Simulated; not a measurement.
# 2 structures of ZnSn3: ranking of polymorphs by energy

Which structure of ZnSn3 is lowest? Wanted for 2 structures of ZnSn3: a ranking of polymorphs by energy.

All numbers are computed with an electronic-structure code, driven from Python. Level of theory: DFT LDA, plane waves, PAW.

### 1 Starting point

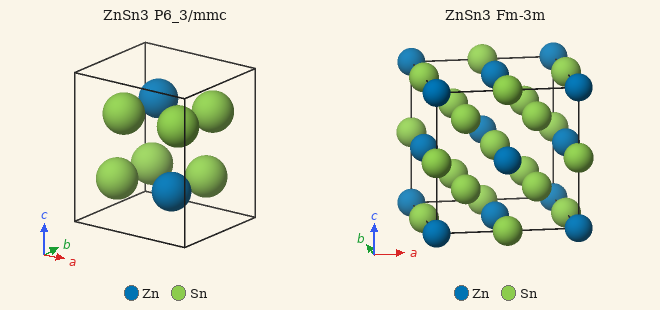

The starting structures, one conventional cell each, each at its own scale.

znsn3_p6_3_mmc.cif, read by the script:

```cif
data_ZnSn3
_cell_length_a 6.570962
_cell_length_b 6.570962
_cell_length_c 5.456828
_cell_angle_alpha 90.00000
_cell_angle_beta 90.00000
_cell_angle_gamma 120.00000
_symmetry_space_group_name_H-M 'P 1'
_symmetry_Int_Tables_number 1
loop_
_symmetry_equiv_pos_as_xyz
'x, y, z'
loop_
_atom_site_label
_atom_site_type_symbol
_atom_site_fract_x
_atom_site_fract_y
_atom_site_fract_z
Zn1 Zn    0.666667    0.333333    0.250000
Zn2 Zn    0.333333    0.666667    0.750000
Sn3 Sn    0.338337    0.169168    0.750000
Sn4 Sn    0.830831    0.169168    0.750000
Sn5 Sn    0.830831    0.661663    0.750000
Sn6 Sn    0.661663    0.830831    0.250000
Sn7 Sn    0.169168    0.830831    0.250000
Sn8 Sn    0.169168    0.338337    0.250000
```

znsn3_fm_3m.extxyz, read by the script:

```xyz
4
Lattice="0.0 3.700694 3.700694 3.700694 0.0 3.700694 3.700694 3.700694 0.0" Properties=species:S:1:pos:R:3 pbc="T T T"
Zn    0.00000000    0.00000000    0.00000000
Sn    1.85034700    1.85034700    1.85034700
Sn    5.55104100    5.55104100    5.55104100
Sn    3.70069400    3.70069400    3.70069400
```

### 2 Script

Contents of polymorphs_znsn3.py:

```python
'''Polymorphs of ZnSn3, after relaxing atoms and volume at fixed cell shape.'''

import dft as az
from ase.io import read
import numpy as np
import spglib

XC = 'lda'
KSPACING = 0.27
SMEARING = 'cold'
WIDTH_EV = 0.1


def compute(name, crystal):
    calc = crystal.calculation()
    calc = calc.basis(35 * az.Ry).functional(XC)
    calc = calc.kpoints(spacing=KSPACING)
    calc = calc.occupations(SMEARING, width=WIDTH_EV)
    calc = calc.stress()
    calc = calc.band_table()
    calc = calc.relax(force_tolerance=0.03, max_steps=40, fix_cell=['shape'])
    return calc.run()


def pressure_gpa(outcome):
    return float(np.trace(outcome.report['stress_gpa']) / 3)


def space_group(outcome):
    sites = outcome.report['lattice']['sites']
    kinds = sorted({site['symbol'] for site in sites})
    cell = (outcome.lattice.cell_ang, [site['position_frac'] for site in sites], [kinds.index(site['symbol']) for site in sites])
    return spglib.get_spacegroup(cell, symprec=0.01)


def main() -> None:
    phases = {}
    atoms = read('znsn3_p6_3_mmc.cif')
    p6_3_mmc = az.Crystal.from_ase(atoms)
    phases['P6_3/mmc'] = p6_3_mmc
    fm_3m = az.Crystal.from_extxyz('znsn3_fm_3m.extxyz')
    phases['Fm-3m'] = fm_3m

    done = {}
    for name, crystal in phases.items():
        try:
            done[name] = compute(name, crystal)
        except az.NonConvergedError as error:
            print(name, 'did not converge:', str(error)[:120])

    energy = {name: o.report['energy_sigma0_ev'] / len(o.lattice.sites) for name, o in done.items()}
    lowest = min(energy.values())
    rows = [(name, len(o.lattice.sites), 1000 * (energy[name] - lowest), pressure_gpa(o), space_group(o)) for name, o in done.items()]
    rows.sort(key=lambda row: row[2])
    print('| phase | atoms | dE (meV/atom) | P (GPa) | space group |')
    print('| --- | --- | --- | --- | --- |')
    for row in rows:
        print(f'| {row[0]} | {row[1]:d} | {row[2]:.1f} | {row[3]:.2f} | {row[4]} |')


if __name__ == '__main__':
    main()
```

### 3 The run

Launch:

```bash
> python polymorphs_znsn3.py
```

The log of the run:

```text
DeckWarning: the atoms were moved onto the symmetric positions of the space group found under crystal.symmetry.tolerance 1.0e-5 (fractional; no operation is sought that the atoms, as they stand in a round, miss by more than twice it, and no atom is moved by [...]
| phase | atoms | dE (meV/atom) | P (GPa) | space group |
| --- | --- | --- | --- | --- |
| P6_3/mmc | 8 | 0.0 | -0.01 | P6_3/mmc (194) |
| Fm-3m | 4 | 35.5 | -0.01 | Fm-3m (225) |
```

(Warnings from the package without file and line, shortened.)

Wall time 89 s (1 thread of Arm Neoverse V2, shared host); peak memory 0.68 GiB.

### 4 The runs side by side

One row for each of the 2 runs:

```tsv
run	system	space group at the end	energy from run 1 (meV/atom)	final volume (Å³/atom)	pressure (GPa)	SCF cycles in all	CPU time (s)
1	ZnSn3 (8 atoms)	P6_3/mmc	0.00	23.07	-0.01	30	71
2	ZnSn3 (4 atoms)	Fm-3m	35.47	23.24	-0.01	28	17
```

Energies are extrapolated to zero smearing width, as in the script. 

### 5 The relaxation of run 1, step by step

The steps of the relaxation:

| step | energy from step 1 (eV/cell) | largest force component (eV/Å) | pressure (GPa) | volume (Å³) |
| --- | --- | --- | --- | --- |
| 1 | 0.0000 | 0.0647 | -4.72 | 204.05 |
| 2 | -0.2971 | 0.0434 | 1.81 | 179.45 |
| 3 | -0.3239 | 0.0094 | -0.37 | 185.62 |
| 4 | -0.3253 | 0.0029 | -0.01 | 184.55 |
| 5 | -0.3245 | 0.0028 | -0.01 | 184.55 |

Step 1 is the start.

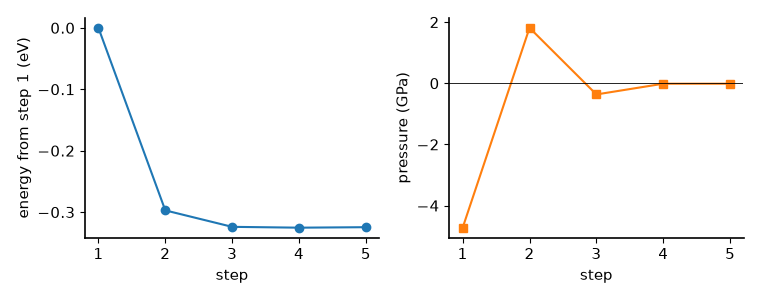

Energy and pressure along the relaxation.

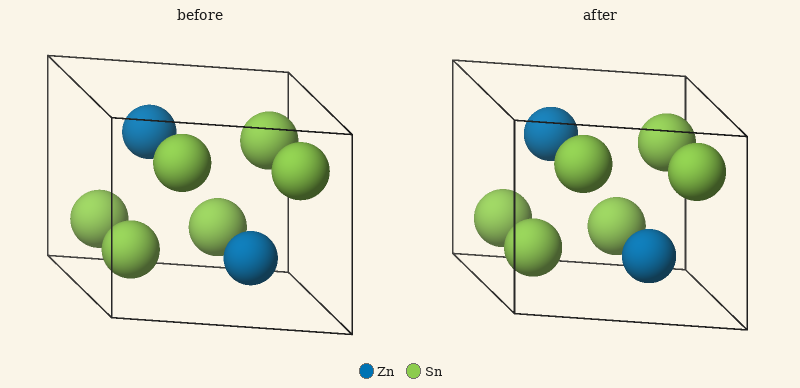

Before and after, at one scale.

|  | before | after | change |
| --- | --- | --- | --- |
| a (Å) | 6.571 | 6.355 | -3.3 % |
| b (Å) | 6.571 | 6.355 | -3.3 % |
| c (Å) | 5.457 | 5.277 | -3.3 % |
| volume (Å³/atom) | 25.51 | 23.07 | -9.6 % |
| shortest distance (Å) | 3.236 | 3.106 | -4.0 % |
| space group (0.01 Å) | P6_3/mmc | P6_3/mmc | same |

The run keeps the 24 symmetry operations of the start, so it could not have lowered the symmetry.

### 6 How the relaxation of run 2 went

Relaxation path:

| step | E - E(step 1) (eV/cell) | largest force component (eV/Å) | pressure (GPa) | volume (Å³) |
| --- | --- | --- | --- | --- |
| 1 | 0.0000 | 0.0000 | -4.30 | 101.36 |
| 2 | -0.1169 | 0.0000 | 1.40 | 90.97 |
| 3 | -0.1250 | 0.0000 | -0.24 | 93.32 |
| 4 | -0.1253 | 0.0000 | -0.01 | 92.97 |
| 5 | -0.1250 | 0.0000 | -0.01 | 92.97 |

Step 1 is the start.

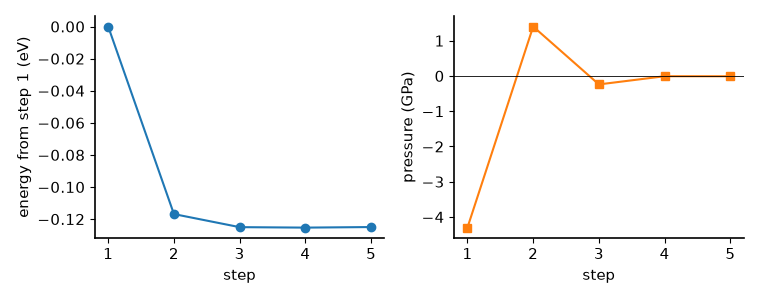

Energy and pressure along the relaxation.

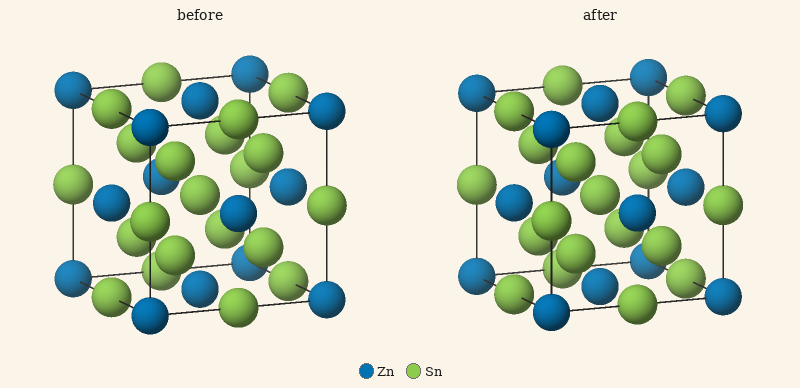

Before and after, at one scale.

Lengths and angles in the start's conventional setting:

|  | before | after | change |
| --- | --- | --- | --- |
| a (Å) | 7.401 | 7.191 | -2.8 % |
| b (Å) | 7.401 | 7.191 | -2.8 % |
| c (Å) | 7.401 | 7.191 | -2.8 % |
| volume (Å³/atom) | 25.34 | 23.24 | -8.3 % |
| shortest distance (Å) | 3.205 | 3.114 | -2.8 % |
| space group (0.01 Å) | Fm-3m | Fm-3m | same |

Forces and stress were held to the start's 48 operations: a distortion of lower symmetry was not tested.

### 7 Outcome

| quantity | value |
| --- | --- |
| runs compared | 2 |
| lowest | run 1 (ZnSn3 (8 atoms)) |
| next above it by | 35.5 meV/atom |
| moves of the relaxation of run 1 | 3 |
| energy gained in run 1 | 40.7 meV/atom |
| last largest force component of run 1 | 0.0028 eV/Å |
| relaxed conventional cell of run 1 | a = 6.355 Å, b = 6.355 Å, c = 5.277 Å, α = 90.00°, β = 90.00°, γ = 120.00° |
| space group at the end of run 1 | P6_3/mmc |
| moves of the relaxation of run 2 | 3 |
| energy gained in run 2 | 31.3 meV/atom |
| last largest force component of run 2 | 0.0000 eV/Å |
| relaxed conventional cell of run 2 | a = 7.191 Å, b = 7.191 Å, c = 7.191 Å, α = 90.00°, β = 90.00°, γ = 90.00° |
| space group at the end of run 2 | Fm-3m |

What this shows: By space group at the end of each run: P6_3/mmc (+0 meV an atom, 23.1 Å³) and Fm-3m (+35 meV an atom, 23.2 Å³). In run 1, over 3 moves the cell shrank by 9.6 % in volume, and the space group stayed P6_3/mmc. In run 2, over 3 moves the cell shrank by 8.3 % in volume, and the space group stayed Fm-3m. What to keep in mind:
- For the metals among these phases the mesh is modest: their energies are good to some meV an atom at best.
- Only the volume is relaxed, with the cell's shape held, which can hide stresses and change volumes much.
- The cells come from databases of deposited and of computed structures, and not all need be stable phases.
- The ranking holds among these structures alone, at zero temperature; the ground state may be another structure. Differences under a few tens of meV an atom lie within the error of mesh and functional.
